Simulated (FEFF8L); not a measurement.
# EXAFS of Mn₂Ga₂S₅ at the S K edge

Mn₂Ga₂S₅, trigonal, space group P3̄m1 (No. 164), a = 3.728 Å and c = 15.333 Å. The EXAFS of one S site was computed with FEFF from the structure: scattering paths within 4.9 Å, amplitude factor 1. Left: the oscillations, weighted by k². Right: the size of their Fourier transform over k from 3 to 11.5 1/Å. Ticks at the foot mark the neighbours' distances.

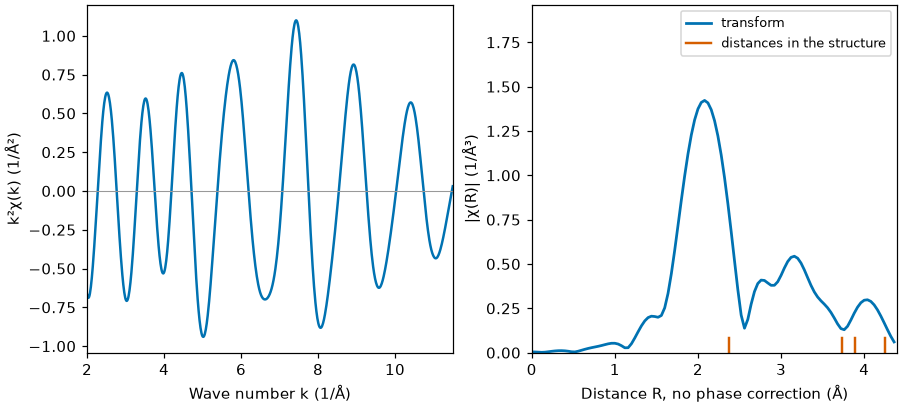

The transform's highest peak stands at 2.08 Å, 0.30 Å short of the nearest shell (three Ga at 2.38 Å): without a phase correction peaks appear at too small a distance. Farther out follow six S at 3.73 Å, six S at 3.89 Å and one Ga at 4.25 Å. The crystal has three inequivalent S sites, over which a measurement averages. The damping is that of 300 K in a Debye model with an assumed Debye temperature of 420 K. One Debye temperature serves for all pairs, so stiff bonds are damped too much and soft ones too little. The cell comes from a calculation, not from diffraction.

Cost of the run (FEFF8L, EXAFS paths, Mn2Ga2S5, core hole full): 0.61 s of wall time on 1 thread of Arm Neoverse V1, shared host.
